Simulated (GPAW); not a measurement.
# Band structure of BeS

BeS (space group F4̄3m, No. 216), a = 4.850 Å. The plot shows bands calculated in GPAW with the LDA functional (a plane-wave cutoff of 600 eV). Dots are the computed points. Zero is the top of the valence band.

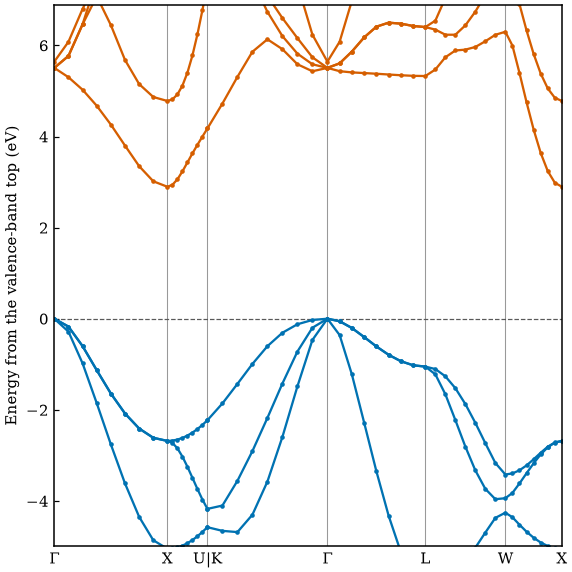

Along this path the valence-band top lies at Γ and the conduction-band bottom at X. The gap between them is 2.90 eV and indirect; the smallest vertical gap is 5.46 eV, between Γ and K (about 12 % of the way from Γ). LDA as a rule gives too small a gap, so the measured one is probably larger.

```
point  highest filled (eV)  lowest empty (eV)  difference (eV)
    Γ                 0.00               5.51             5.51
    X                −2.68               2.90             5.58
    U                −2.23               4.18             6.41
    K                −2.23               4.18             6.41
    L                −1.05               5.33             6.38
    W                −3.42               6.30             9.72
```

Wall times in the study that this comes from, which may hold more runs than are used here (GPAW, LDA, BeS, 2 atoms, cutoff 600 eV), all on 4 MPI ranks of Arm Neoverse V2, shared host:

| run | k-mesh | wall time |
| --- | --- | --- |
| SCF | 8×8×8 | 3 s |
| bands | – | 3.3 s |

Each time is that of one step. Some steps read the files of earlier runs, which need not all be listed here.
